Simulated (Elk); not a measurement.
System: V.

```yaml
crystal:
  lattice:
    - [3.02600, 0.00000, 0.00000]
    - [0.00000, 3.02600, 0.00000]
    - [0.00000, 0.00000, 3.02600]
  atoms:
    - { symbol: V, position: [0.00000, 0.00000, 0.00000] }
    - { symbol: V, position: [0.50000, 0.50000, 0.50000] }
```

Space group Im-3m; the SCF solution may not be the lowest one; spin-polarised.

Level of theory: DFT, PBE, all-electron APW+lo, Dirac cores, scalar-relativistic bands in Elk.

Question: What can the converged electron density and electron localisation function tell about the bonding?

Answer: V–V (2.62 Å): ρ at the midpoint is about 0.28 e/Å³; the ELF is about 0.25 at the midpoint: no shared electron pair shows on this line.

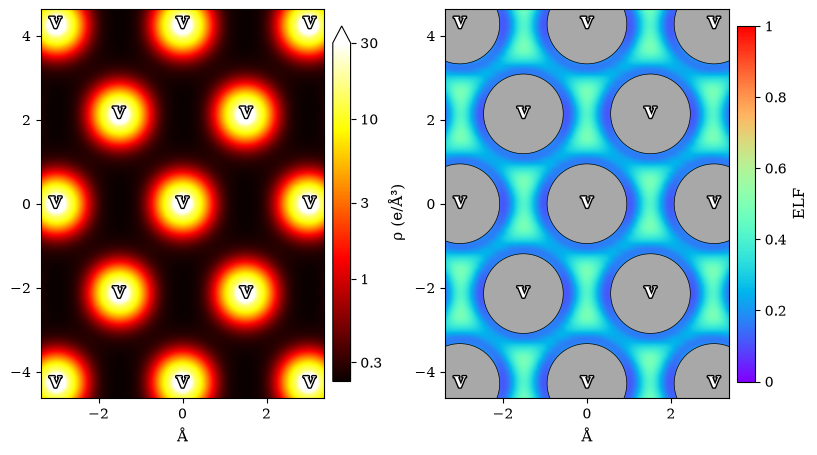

Computed electron density and electron localisation function on the (101̄) plane of the conventional cell, in this order. Grey discs cover the atomic cores in the ELF map. 

The Elk run behind this took 78 s (wall time) on one thread of AMD EPYC 7R32 (Zen 2). Command: `OMP_NUM_THREADS=1 elk`. The host was shared with other jobs.
